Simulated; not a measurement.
# InTe: phonons at three volumes

InTe (space group Fm3̄m, No. 225), a = 6.157 Å. Phonons computed with PBEsol in the unnamed code at this volume V and at 0.97 and 1.03 V.

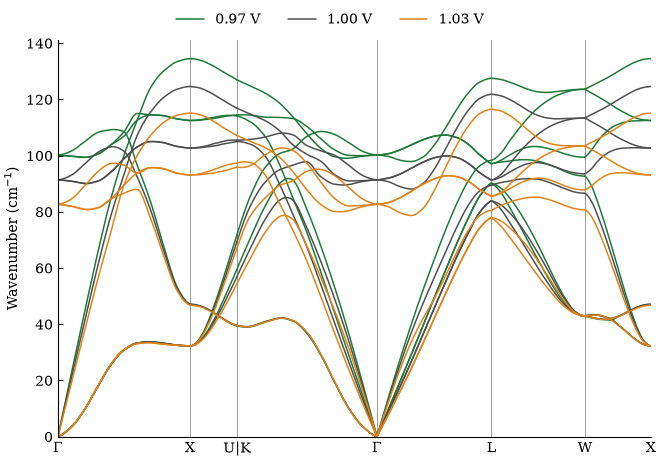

From 97 to 103 % of the volume the highest frequency goes from 134 cm⁻¹ to 116 cm⁻¹. Not every branch softens on expansion: branch 1 between Γ and K, about 50 % of the way from Γ hardens.

Measured cost of this study's runs, whether or not they are used above (unnamed code, PBEsol, InTe, 2 atoms, cutoff 420 eV), all on 4 threads of Intel Xeon Platinum 8488C (Sapphire Rapids), shared host:

| run | k-mesh | q-mesh | runs | wall time |
| --- | --- | --- | --- | --- |
| SCF | 6×6×6 | – | 1 | 1.5 s |
| cell relaxation | 12×12×12 | – | 2 | 2.1 to 2.9 s each |
| DFPT phonons | 12×12×12 | – | 1 | 9.9 s |
| DFPT phonons | 12×12×12 | 4×4×4 | 3 | 4.4 to 4.6 min each |
| SCF | 12×12×12 | – | 2 | 1.1 to 2 s each |
